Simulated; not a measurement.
**H2O: single-point calculation**

H2O, computed with RKS B97M-V/def2-TZVPP.

The geometry comes from this level: PBE0-D4/def2-TZVP.

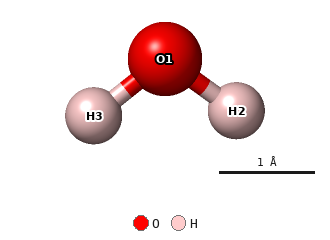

**Figure 1.** The input geometry (ball-and-stick view, seen at a tilt; atoms are numbered from 1 in the order of the input).

Results in brief

| quantity | value |
| --- | --- |
| outcome | converged |
| total energy | −2079.9355 eV |
| SCF solution under orbital rotations | stable |
| hardware | 4 threads of AMD EPYC, 31 GiB of memory available, shared host |
| peak memory | 0.48 GiB |

Input file
```yaml
crystal:
  periodic: [false, false, false]
  atoms:
    - {symbol: O, position_ang: [0.895008, -0.556715, -1.114670]}
    - {symbol: H, position_ang: [0.717788, 0.383020, -1.193614]}
    - {symbol: H, position_ang: [0.614986, -0.934325, -1.951187]}
basis:
  gaussian: {orbitals: def2-TZVPP}
hamiltonian: {xc: {name: B97M-V}}
```

Launch command:
```bash
dft run in.yaml --threads 4 --pin off --events-out ev --progress --plain --max-ram 9574MiB
```

The program's output
```
Functional definition: B97M-V
  name "B97M-V"
  cite "Mardirossian & Head-Gordon, J. Chem. Phys. 142, 074111 (2015) doi:10.1063/1.4907719"
  cite "Becke, J. Chem. Phys. 107, 8554 (1997) doi:10.1063/1.475007"
  cite "Vydrov & Van Voorhis, J. Chem. Phys. 133, 244103 (2010) doi:10.1063/1.3521275"
  # Of w^i u^j: cxij and so on, Table III.
  parameter cx00 = 1.000
  parameter cx01 = 1.308
  parameter cx02 = 1.901
  parameter cx10 = 0.416
  parameter cx11 = 3.070
  parameter css00 = 1.000
  parameter css02 = -1.855
  parameter css10 = -5.668
  parameter css32 = -20.497
  parameter css42 = -20.364
  parameter cos00 = 1.000
  parameter cos01 = 1.573
  parameter cos03 = -6.298
  parameter cos10 = 2.535
  parameter cos32 = -6.427
  parameter b = 6.0
  parameter c = 0.01
  gx(w, u) = cx00 + cx01*u + cx02*u^2 + (cx10 + cx11*u)*w
  gss(w, u) = css00 + css02*u^2 + css10*w + (css32*w^3 + css42*w^4)*u^2
  gos(w, u) = cos00 + cos01*u + cos03*u^3 + cos10*w + cos32*w^3*u^2
  exchange = spin_sum(e_x_unif_s*gx(b97_w, b97_u_x))
  correlation = spin_sum(e_c_pw_mod_same_spin*gss(b97_w, b97_u_same))
      + integral(e_c_pw_mod_opposite_spin*gos(b97_w_opposite, b97_u_opposite)) + vv10(b, c)
269 factors; their error is unknown
mean field evaluation 1: about -2075.4684 eV, gradient 5.3e1 eV
mean field evaluation 2: about -2066.5986 eV, gradient 8.6e1 eV
mean field evaluation 4: about -2079.9325 eV, gradient 5.3e-1 eV
mean field evaluation 8: about -2079.9355 eV, gradient 1.9e-1 eV
mean field -2079.93551785 eV, -76.4362204500 hartree, gradient 2.9e-5 eV, S^2 0.000000; 0 other end points of the search recorded, 0 dependent functions left out
reference -2079.93554466 eV, -76.4362214354 hartree; 5, 5 occupied and 54, 54 virtual orbitals, 269 factors
Total energy: -2079.93554466 eV, -76.4362214354 hartree
```

The B97M-V/def2-TZVPP run behind this (3 atoms in its input) took 0.2 s on 4 threads of AMD EPYC 9R45. The machine was shared, and the program was a development build.
